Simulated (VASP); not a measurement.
# Infrared spectrum of BPO₄ from first principles

BPO₄ (space group I4̄, No. 82), a = 4.317 Å and c = 6.628 Å. Zone-centre modes computed with LDA in VASP (8 × 8 × 8 k-points), at the computed lattice constants. Each line is drawn with a width of 6 cm⁻¹, chosen for the plot; the lines are those of transverse modes, and the longitudinal ones of polar modes lie higher.

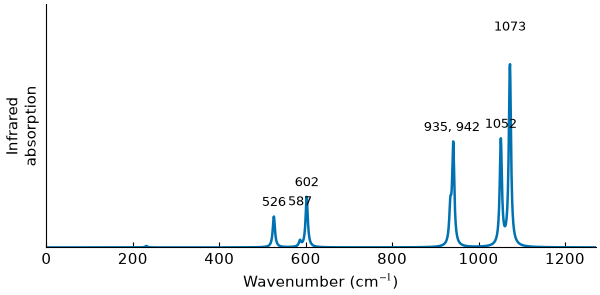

Of the 18 modes at the zone centre three are acoustic. The other 15 lie at 11 frequencies. In the infrared spectrum the mode at 1072.7 cm⁻¹ is the strongest.

Run time: 12 min on 4 MPI ranks of Intel Xeon Platinum 8488C (Sapphire Rapids), shared host (VASP, DFPT phonons and dielectric response, LDA, BPO4, 6 atoms, k-mesh 8×8×8, cutoff 520 eV).
